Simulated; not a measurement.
# Charge state +1 of V_P in BP (F-43m), part 2 of 2

How does the lattice of BP (F-43m) respond to V_P at charge +1, and which states lie at the filling edge? The model is a cell of 36 host atoms with 1 P taken out.

Plane-wave PAW DFT, r2SCAN; relaxation and single points of a defect supercell at fixed charge in a uniform background.

So far: Starting point; Relaxation, r2SCAN.

## Step 2: Relaxation, r2SCAN (continued)

Level of this step: plane-wave PAW DFT, r2SCAN; relaxation of all atoms of a defect supercell at fixed charge in a uniform background; PAW set soft_1.

The steps of the relaxation:

```csv
step,energy less that of the first step (eV),largest force component (eV/Å)
1,0.0000,1.8541
2,-1.1195,1.0998
3,-1.4194,0.4053
4,-1.4163,0.4109
5,-1.4512,0.0423
6,-1.4519,0.0097
```

Relaxation step 4 was tried and not accepted.

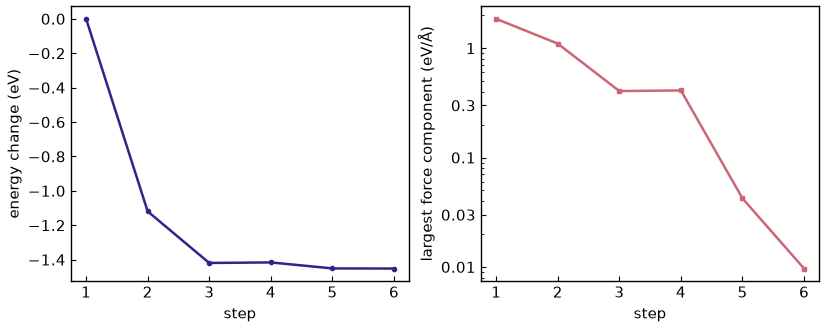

Energy and largest force along the relaxation.

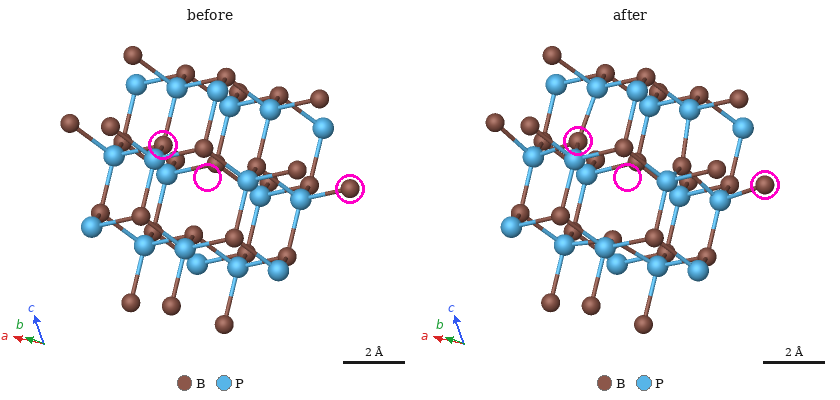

Before and after: the atoms that start within 5 Å of the centre. B34, which moves most, is ringed if it is among them. A ring with no atom in it marks the empty centre.

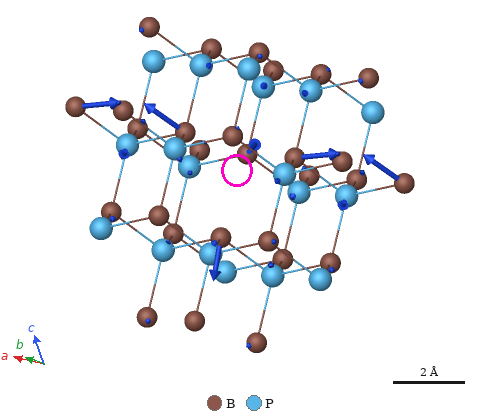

Displacements in the relaxation from the typed sites near the centre, exaggerated, the mean shift taken out; the longest in the cell stands for 0.22 Å. A ring marks the centre wherever it is empty.

The atoms that moved most (Å, from the sites as typed, ahead of the random displacement, the mean shift of all atoms taken out):

```csv
atom,dx,dy,dz,length
B34,0.119,0.127,0.127,0.216
B16,0.091,-0.126,-0.126,0.200
B28,-0.091,0.095,-0.112,0.173
B32,-0.090,-0.112,0.095,0.172
P27,-0.070,0.008,0.008,0.071
P13,0.024,0.009,-0.014,0.030
P6,0.024,-0.014,0.009,0.029
P29,-0.023,0.015,0.005,0.028
```

The relaxed structure:

```xyz
35
Lattice="0.0000 4.5364 4.5364 6.8046 0.0000 6.8046 6.8046 6.8046 0.0000" Properties=species:S:1:pos:R:3 pbc="T T T"
B     0.0094    0.0028    0.0082
P     3.4006    3.4054    3.4104
B     2.2774    2.2611    0.0058
P     5.6795    5.6640    3.4357
B     4.5436    4.5455   -0.0037
P     7.9635    7.9278    3.4196
B     2.2772    0.0003    2.2664
P     5.6794    3.4305    5.6692
B     4.5449    2.2674    2.2725
B     6.8084    4.5491    2.2562
P    10.1939    7.9414    5.6571
B     4.5436   -0.0090    4.5507
P     7.9636    3.4144    7.9329
B     6.8083    2.2509    4.5544
P    10.1939    5.6515    7.9468
B     9.1646    4.4135    4.4185
P    12.4682    7.9426    7.9480
B     0.0005    2.2720    2.2770
P     3.3966    5.6735    5.6791
B     2.2778    4.5401    2.2842
P     5.6742    7.9302    5.6853
B     4.5398    6.8286    2.2760
P     7.9300   10.2131    5.6755
B     2.2781    2.2789    4.5451
P     5.6740    5.6799    7.9354
B     4.5428    4.5451    4.5502
P     7.8691    7.9497    7.9550
B     6.7144    6.9029    4.4327
P    10.1843   10.2253    7.9524
B     4.5398    2.2704    6.8337
P     7.9297    5.6700   10.2186
B     6.7148    4.4276    6.9078
P    10.1842    7.9470   10.2304
B     9.1928    6.9349    6.9404
P    12.4685   10.2135   10.2191
```

The largest force component ends at 0.0097 eV/Å, within the tolerance of 0.02 eV/Å. The energy fell by 1.45 eV, counted from the randomly displaced start.

Neighbours of the ideal centre at the end:

```csv
atom,distance (Å)
B28,2.133
B32,2.139
B16,2.156
B34,2.187
P4,3.178
P8,3.181
P29,3.182
P33,3.186
P6,3.188
P27,3.189
P13,3.195
P21,3.199
P11,3.201
P25,3.203
P15,3.204
```

## Step 3: Single point on the relaxed structure

The relaxed structure is kept and the sampling changed to a 2×2×2 shifted mesh. This run also reports how far each state near the gap is spread.

The sampling is now a 2×2×2 shifted mesh.

Input file qp1.point/input.yaml:

```yaml
crystal:
  checkpoint: "../qp1.relax.run"
  host: checkpoint
total_charge: 1
basis:
  ecutwfc: 500
  xc_grid: 2
hamiltonian:
  xc: r2scan
  pseudopotentials: { kind: paw, paw: { folder: soft_1 } }
kpoints:
  mp_grid: { grid: [2, 2, 2], shift: [0.5, 0.5, 0.5] }
scf:
  occupations: { method: fermi_dirac, width: 0.01 }
  max_iter: 80
output:
  forces: true
  eigenvalues: true
  charged_corrections:
    epsilon: 9.31
    static_epsilon: 9.42
    defect_position: [0.375, 0.583333, 0.583333]
  eigenstates: { localisation: true }
  populations: true
  band_densities: [{ bands: [v1, v1] }, { bands: [c1, c1] }]
  write_density: true
  write_potential: true
  volumetric_format: npy
checkpoint:
  read: "../qp1.relax.run"
  write: "../qp1.point.run"
  compress: false
  write_wavefunctions: false
  write_every: 100000
```

Launch:

```console
$ dft run input.yaml --threads 4 --pin off --max-ram 7536MiB --backend cpu --events-out ev --progress --plain --runs-dir out
```

Numbers of over 12 decimals in the logs are rounded to 6 here.

Output:

```text
[...]
crystal.checkpoint: the structure is that of <dir>, a `relax` run, at its step 6: its result, under r2scan at a charge of 1 e; 35 atoms read, 0 with a starting moment; crystal.structure_sha256 for this input is
[...]
Crystal: 35 atoms, lattice volume = 420.086 Å³
Basis set: ecut = 500 eV, 10687 PW (Γ), exchange–correlation on 96×144×144 points (8 copies of the dense FFT grid, shifted against one another)
Bands: 104, of which v1, the nominal top of the filled ones, is band 69 counted from 1 (68 counted from 0)
Symmetry: 1 space group operations
[...]
k-points: 4 of 8 (time reversal used)
[...]
SCF iter   7: F=-15745.393889 eV  HF=-15745.393889 eV  |F-HF|=1.22e-8  |Δ(HF+E_count)|=   8.05e-7  Δρ=3.68e-6  dr2=8.81e-8  dr2_τ=4.63e-9  ethr=7.25e-11  ⟨swp⟩=13.2  Hψ=3513  notcnv=0
SCF 1 converged in 7 iterations: F = -15745.393889 eV  dr2 = 8.81e-8
[...]
SCF converged after 7 iterations
Free energy (F): -15745.393889 eV
[...]
Internal energy: -15745.393889 eV  (E = F + TS)
E sigma→0 (E₀):  -15745.393889 eV
Fermi energy:    8.829551 eV
[...]
--- Forces (eV/Å), atoms counted from 1 ---
  atom   1  B     -0.31019993     0.02251094     0.02503920
  atom   2  P      0.31562493     0.00195470     0.00371892
  [... 1 atom left out ...]
  atom   4  P      0.08294269    -0.26129061    -0.42933797
  [... 1 atom left out ...]
  atom   6  P      0.09929496     0.12351762    -0.09961385
  [... 1 atom left out ...]
  atom   8  P      0.08477456    -0.43167656    -0.26215621
  [... 7 atoms left out ...]
  atom  16  B     -0.00518137    -0.01838905    -0.01233963
  [... 10 atoms left out ...]
  atom  27  P      0.45433349    -0.29772316    -0.29522454
  atom  28  B     -0.09545727     0.19663652     0.23790496
  atom  29  P      0.25218037    -0.08568939     0.00039992
  [... 2 atoms left out ...]
  atom  32  B     -0.10060224     0.23926914     0.19815959
  atom  33  P      0.25176900     0.00565796    -0.08327868
  atom  34  B     -0.40821486     0.18857769     0.18683749
  [... 1 atom left out ...]
  max |Σ_I F_I| component: 2.81e-3 eV/Å
--- Charged-cell corrections in eV (Makov–Payne, q = +1.000 e, ε = 9.310 of the electrons, 9.420 with the ions) ---
[...]
E_corr1          = +0.289570  (monopole, q²α_M/2εL)
  F Makov-Payne    = n/a  (the rows are of the electrons' constant alone; dft place-levels tells what screens the charge)
[...]
--- Band table (eV) ---
[...]
[... further k-points left out ...]
--- Löwdin populations: 35 sites ---
  site symbol       q [e]
     0      B      3.6114
     1      P      4.2784
  [... 1 atom left out ...]
     3      P      4.2701
  [... 1 atom left out ...]
     5      P      4.2694
  [... 1 atom left out ...]
     7      P      4.2702
  [... 7 atoms left out ...]
    15      B      3.4394
  [... 10 atoms left out ...]
    26      P      4.2319
    27      B      3.4397
    28      P      4.2680
  [... 2 atoms left out ...]
    31      B      3.4397
    32      P      4.2680
    33      B      3.4422
  [... 1 atom left out ...]
  spilling = 0.008845 (of n_electrons = 138.000000)
--- Band densities, each state counted as filled ---
  window                                       electrons  max residual (eV)  cut levels
  bands: [v1, v1]                               2.000000             2.2e-9           0
  bands: [c1, c1]                               2.000000             1.9e-4           0
```

Elapsed: 12 s, on 4 threads of AMD EPYC 7B13 (Zen 3), shared host; peak memory 1.5 GiB.

The column dr2 measures how far the density is from self-consistency, as an energy; F and HF (Harris–Foulkes) agree once it is small.

Under r2SCAN at a 2×2×2 shifted mesh the largest force component on this structure is 0.45 eV/Å, so it isn't at rest in these settings.

States next to the filling edge at the first k-point, on the run's own zero (eigenstates.tsv). The participation number counts the atoms that a state is spread over, of 35; bands count from 0.

```csv
spin,band,energy (eV),occupation,participation,largest share on,share
both,63,6.915,2.00,30.9,B30,0.04
both,64,7.168,2.00,29.5,B9,0.06
both,65,7.248,2.00,30.4,B3,0.04
both,66,7.635,2.00,25.8,B16,0.08
both,67,7.703,2.00,17.7,B32,0.11
both,68,8.010,2.00,29.5,B1,0.05
both,69,9.880,0.00,12.0,B34,0.16
both,70,10.426,0.00,7.3,B28,0.25
both,71,10.454,0.00,5.6,B34,0.31
both,72,11.034,0.00,30.7,P29,0.04
both,73,11.326,0.00,28.4,P27,0.06
```

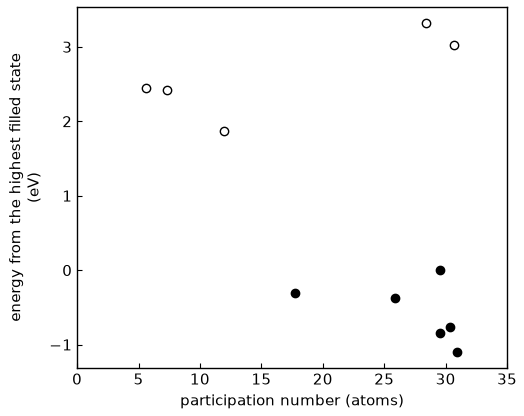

States next to the filling edge at the first k-point: energy against spread. Filled marks are occupied, open marks empty.

Under r2SCAN at the first k-point of a 2×2×2 shifted mesh, the highest filled state is spread over 30 of 35 atoms, and the lowest empty one, 1.87 eV above it, is spread over 12 of 35 atoms.

Löwdin populations of the atoms near the centre, and their excess over far atoms of the same element, which can also hold differences between inequivalent host sites (the log counts sites from 0):

```csv
atom,distance from the centre (Å),electrons,excess
B28,2.13,3.440,-0.161
B32,2.14,3.440,-0.161
B16,2.16,3.439,-0.162
B34,2.19,3.442,-0.159
P4,3.18,4.270,-0.006
P8,3.18,4.270,-0.005
P29,3.18,4.268,-0.008
P33,3.19,4.268,-0.008
```

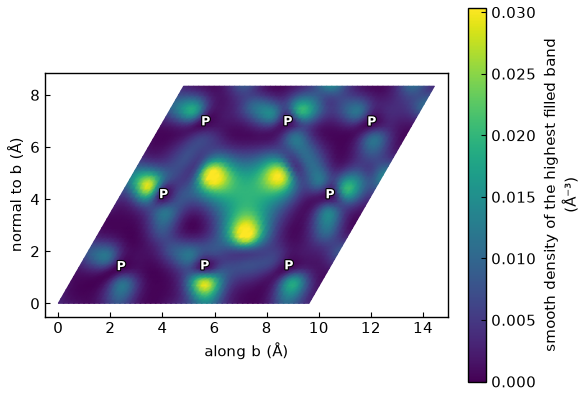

Smooth density of the highest filled band in the bc plane at fractional x = 0.375, through the centre, with atoms of P within 0.45 Å of it.

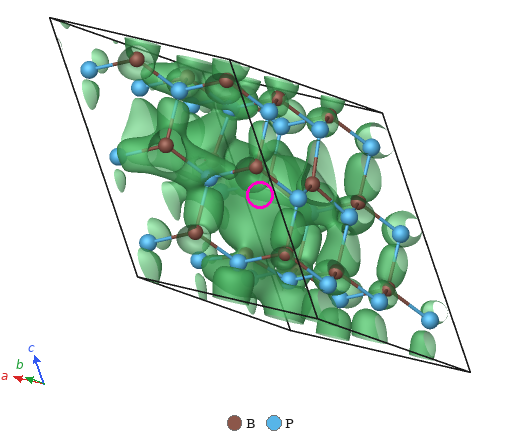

Surface of smooth density of the highest filled band = 0.006 Å⁻³, which holds about 70 % of the integral of its size. A ring marks the centre wherever it is empty.

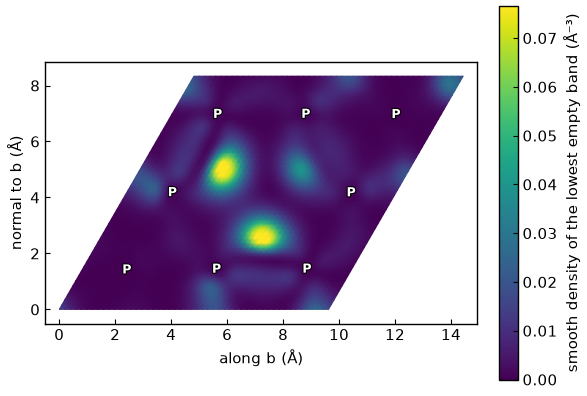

Smooth density of the lowest empty band in the bc plane at fractional x = 0.375, through the centre, with atoms of P within 0.45 Å of it.

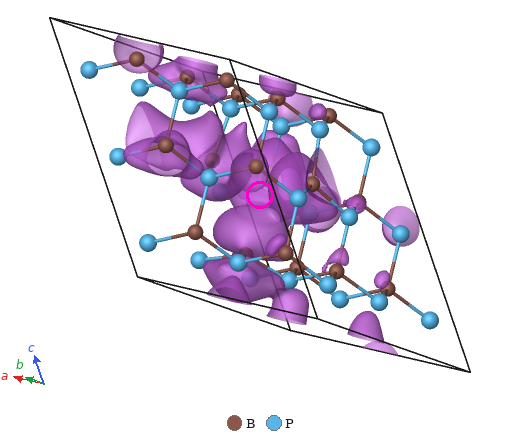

Surface of smooth density of the lowest empty band = 0.0074 Å⁻³, which holds about 70 % of the integral of its size. A ring marks the centre wherever it is empty.

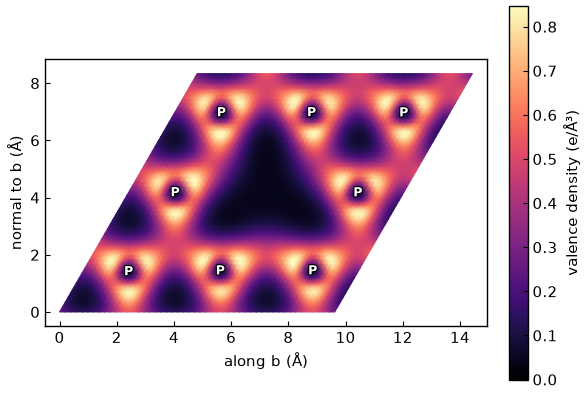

Valence density in the bc plane at fractional x = 0.375, through the centre, with atoms of P within 0.45 Å of it. It is the smooth field of the valence electrons, not physical close to the nuclei.

## Step 4: Results

* charge: +1
* total moment: none, the run has no spin polarisation
* energy gained in the first finished relaxation of this state as set up: 1.45 eV, from the randomly displaced start
* largest displacement from the ideal sites: 0.22 Å
* atoms nearest to the centre: B 2.13, B 2.14, B 2.16, B 2.19, P 3.18, P 3.18, P 3.18, P 3.19, P 3.19, P 3.19, P 3.20, P 3.20, P 3.20, P 3.20 Å
* highest filled state at the first k-point: spread over 30 of 35 atoms
* lowest empty state at the first k-point: 1.87 eV above it, spread over 12 of 35 atoms

At charge +1 the cell relaxes by 1.45 eV from its start (a figure that depends in part on that start) in its first finished relaxation; after the last one (r2SCAN) atoms stand up to 0.22 Å from the ideal sites; at the first k-point the highest filled state is spread over 30 of 35 atoms and the lowest empty one lies 1.87 eV above it. The energy fell by 1.452 eV from the randomly displaced start; against the sites as typed, B34 ends farthest off, by 0.22 Å, once the mean shift is taken out. Keep in mind: the images are only 6.4 Å apart; r2SCAN makes the gap too small and tends to spread out bound carriers; force components of up to 0.45 eV/Å remain in a run at the final settings.

[Logs are printed without paths, hosts, clocks, repeated set-up lines and the standing remarks that a program may print on its own settings, such as how far it seeks lower states.]

[Hosts, paths, dates, database ids (printed as entryN), source tags and the programs' standing remarks are cut or masked in the printed files.]

[A defect's name tells the site on which it was built; relaxed atoms can leave that site.]

[For some hosts the program warned that the k-mesh of the response run may be too coarse for force constants and the static dielectric constant; such warnings are not shown here.]
